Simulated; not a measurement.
**MnS (Rambergite) in P6_3mc, not its usual structure: exchange against the Hubbard U, a fit and a prediction**

One exchange coupling of MnS (Rambergite) in P6_3mc, not its usual structure was computed for several values of U. Fit a simple law to all rows but one, and predict the row left out.

Method: PBEsol with U = 4 eV on Mn d; plane-wave spin-polarised DFT, collinear, PAW, exchange couplings from one run's states; PAW set soft_1.

The database entry behind the starting cell differs from later determinations by our own check (about 0.3 % short against later determinations), so it need not match the best structure at ambient conditions.

In doubt: couplings from runs with rigid moments are approximate, which bears on exchange couplings and what follows from them; warnings of the run leave room for a lower electronic state (in some of the runs), so energies may not be the lowest and differences between runs may mislead.

## Step 1: Set-up

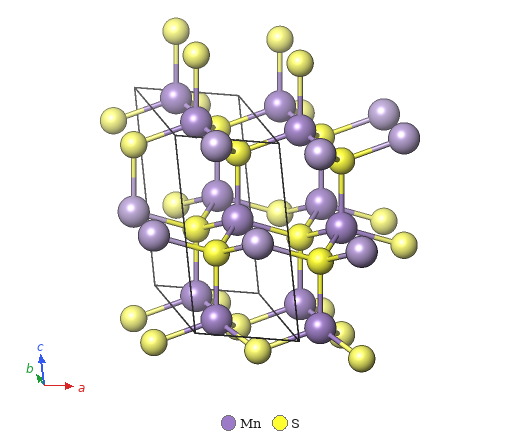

The starting structure, seen slightly off an axis (manganese light purple, sulfur yellow). 2×1×1 cells are drawn. Some periodic images of atoms are drawn too.

## Step 2: The reference run

input.yaml reads:

```yaml
crystal:
  lattice:
    - [3.976, 0.0, 0.0]
    - [-3.976, 6.8866340108, 0.0]
    - [-1.988, 3.4433170054, 6.432]
  atoms:
    - { symbol: Mn, position: [0.3333333333, 0.3333333334, 0.0], spin: 4.3 }
    - { symbol: Mn, position: [0.3333333333, 0.8333333333, 0.0], spin: -4.3 }
    - { symbol: Mn, position: [0.6666666667, 0.9166666666, 0.5], spin: 4.3 }
    - { symbol: Mn, position: [0.6666666667, 0.4166666666, 0.5], spin: -4.3 }
    - { symbol: S, position: [0.3333333333, 0.1408333333, 0.385] }
    - { symbol: S, position: [0.3333333333, 0.6408333333, 0.385] }
    - { symbol: S, position: [0.6666666667, 0.7241666666, 0.885] }
    - { symbol: S, position: [0.6666666667, 0.2241666666, 0.885] }
magnetization:
  spin_polarized: true
kpoints:
  mp_grid: { grid: [8, 8, 8] }
  band_path:
    path:
      - [0.0, 0.0, 0.0]
      - [-0.5477651002, 0.5477651002, 0.2738825501]
      - [-0.4522348998, 0.4522348998, -0.2738825501]
      - [0.0, 0.0, -0.5]
      - [0.0, 0.0, 0.0]
      - [0.0, -0.5, -0.5]
      - [-0.5, 0.0, -0.25]
    npoints: 11
hamiltonian:
  xc: pbesol
  hubbard:
    sites: [{ species: Mn, l: d, u_eff: 4.0, starting_ns: occupation_matrices }]
    projectors: ortho-atomic
  pseudopotentials: { kind: paw, paw: { folder: soft_1 }, xc_functional: pbe }
scf:
  occupations: { method: fermi_dirac, width: 0.05 }
  lower_state_search: "off"
output:
  write_bands: true
  eigenstates:
    nscf_kmesh: { grid: [8, 8, 8] }
    top_band: c84
    exchange_couplings: { magnetic: [{ species: Mn }] }
checkpoint:
  read: ground.run
```

The run is started by

```sh
$ dft run input.yaml --threads 4 --pin off --max-ram 8192MiB --backend cpu --events-out ev --progress --plain --runs-dir out
```

Numbers of over 12 decimals in the logs are rounded to 6 here.

Output:

```text
[...]
k-point 0 ↑: bands = [... 38 lower, 5.5327, 5.6830, 6.0850, 6.1615, 8.6537, 9.2673, 9.5647, 9.7707, ... 15 higher]
  k-point 1 ↑: bands = [... 38 lower, 5.5505, 5.6466, 6.0015, 6.0855, 8.8514, 9.2555, 9.5723, 9.7761, ... 15 higher]
  k-point 2 ↑: bands = [... 38 lower, 5.4918, 5.5909, 5.7346, 6.0881, 9.2480, 9.2974, 9.5800, 9.7885, ... 15 higher]
  k-point 149 ↓: bands = [... 38 lower, 4.5524, 4.7857, 5.0038, 5.3475, 9.2351, 9.4273, 9.5296, 9.7051, ... 15 higher]
Occupation matrices written to <dir>
[key lines of the parts left out:]
SCF converged after 13 iterations
Magnetization: 0.0000 μB (42.0000 up, 42.0000 down)
Free energy (F): -19014.746823 eV
Fermi energy:    7.484456 eV
```

It took 4.9 min on 4 threads of AMD EPYC 9R14 (Zen 4), shared host; peak memory 4.7 GiB.

No rotation is typed; constrained moments failed or did not fit here, and the run fell back to rigid ones.

The state is antiferromagnetic, the couplings are taken by the formula for rigid moments, and E = −Σ J_ij e_i·e_j over ordered pairs of unit vectors. The series follows the Mn–Mn pairs at 3.98 Å that are the strongest in this run. The other runs read the same saved state with another U_eff and converge it again.

## Step 3: The series

| U (eV) | J (meV) | mean-field temperature (K) | largest moment (μB) | cheapest rotation on the mesh | gap |
| --- | --- | --- | --- | --- | --- |
| 0 | -17.29 | 488 | 3.98 | negative | open |
| 2 | -10.61 | 291 | 4.16 | negative | open |
| 3 | -8.294 | 225 | 4.22 | negative | open |
| 4 | -6.467 | 174 | 4.27 | negative | open |
| 5 | ? | ? | ? | ? | ? |
| 6 | -3.881 | 102 | 4.35 | negative | open |

The cheapest rotation is the lowest energy of a small turn of the moments; a negative one marks a state that is not the lowest by its couplings. Wanted: J at U = 5 eV.

## Step 4: The fit

As a first guess: antiferromagnetic exchange by virtual hops, direct or through an anion, goes as t²/(U + Δ) in its simplest form, with a hopping t and an offset Δ that U does not change. Then 1/|J| is a straight line in U: 1/|J| = a + b U.

| x = U | y = 1/\|J\| | x − x̄ | y − ȳ | fit |
| --- | --- | --- | --- | --- |
| 0 | 0.05784 | -3 | -0.0792 | 0.03801 |
| 2 | 0.09425 | -1 | -0.0427 | 0.1040 |
| 3 | 0.1206 | 0 | -0.0164 | 0.1370 |
| 4 | 0.1546 | 1 | 0.0176 | 0.1700 |
| 6 | 0.2577 | 3 | 0.121 | 0.2360 |

With x̄ = 3 and ȳ = 0.1370, least squares gives b = Σ(x − x̄)(y − ȳ)/Σ(x − x̄)² = 0.03299 and a = ȳ − b x̄ = 0.03801. At x = 5 the line gives y = 0.2030, so J = -4.93 meV.

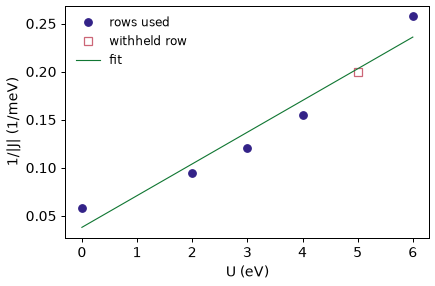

The straight-line fit, with the withheld run beside it.

## Step 5: Outcome

```json
{"J predicted by the fit": "-4.93 meV", "J of the withheld run": "-5.02 meV", "mean-field temperature of the withheld run": "134 K", "largest moment of the withheld run": "4.31 μB", "its cheapest rotation and gap": "negative, open"}
```

**Reading.** The fit predicts -4.93 meV, and the withheld run gave -5.02 meV: a miss of 1.9 %. The line holds the rows used within 53 % of J, so this law does not describe the series. No offset Δ is read from this fit. A straight line in J itself holds these rows as well or better (within 32 %), so the series does not single out the hopping form. In 6 of the 6 runs the program gave no Tyablikov temperature (state not lowest). In every row the state is not the lowest by its own couplings, so another order may lie lower. At 0, 2 and 3 another pair is stronger than the one followed. Where the cheapest rotation is negative the state is not the lowest by its own couplings, or nearly so, and the mean-field temperature can be that of another order; the fit is made on J alone.

To bear in mind: Couplings at rigid moments can miss size and sign. Temperatures are mean-field values for classical spins, which lie above the model's own transition. Against total energies, these couplings put the other orders at 11 meV («antiferro q=(0,1/2,0) +−+−», self-consistent 9.6), 26 meV («antiferro +−», self-consistent 26), 50 meV («antiferro q=(0,0,1/2) +−+−», self-consistent 50) and 80 meV («ferro ++», self-consistent 79) a magnetic atom above «antiferro q=(0,1/2,1/2) +−+−» (free energies at a smearing of 0.05 eV; pairs out to 9.9 Å, the last 1 Å of which moves the sums by up to 0.052 meV; q in fractions of the reciprocal vectors of the smallest cell). The cell is a database entry; whether it is the phase that this substance takes at low temperature was not checked, so the results belong to this structure alone. The program's own search for lower states was off in the run that this rests on.

[Logs and program files are shortened in this print: banners, set-up blocks, solver, clock and traceback lines can be left out without a mark of their own.]

[Logs are printed without paths, hosts, clocks, repeated set-up lines and the standing remarks that a program may print on its own settings, such as how far it seeks lower states.]

[Hosts, paths, dates, database ids (printed as entryN), source tags and the programs' standing remarks are cut or masked in the printed files.]

[Where a cell is said to come from a database of computed structures, the database is the Materials Project.]
